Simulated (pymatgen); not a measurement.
# Diffraction lines of Ga

Gallium (space group Cmce, No. 64); a = 4.523 Å, b = 7.661 Å and c = 4.524 Å. What is shown is a simulation from the crystal structure: Cu Kα₁ radiation (1.5406 Å), from 10° to 50°, kinematic theory, the atoms at rest. Lines under 0.5 % of the strongest are left out.

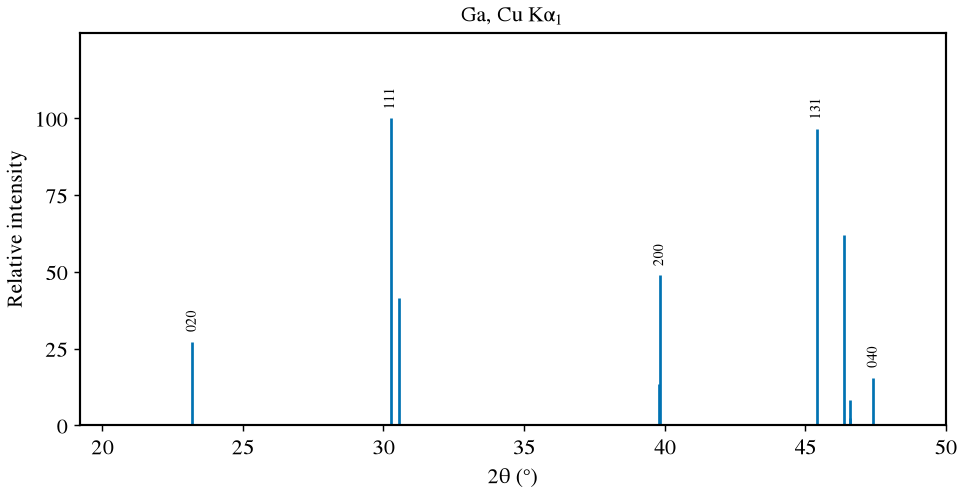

The highest line, (111), stands at 2θ = 30.25° (d = 2.952 Å). The next strongest, (131) at 45.41°, reaches 97 % of it. The first line, (020) at 23.20°, comes from the widest-spaced planes that reflect noticeably, 3.830 Å apart. h + k is even for every line, because the cell is C-centred.

Run time: 2.2 s on 1 thread of Arm Neoverse N1, shared host (pymatgen, X-ray powder pattern, Ga).
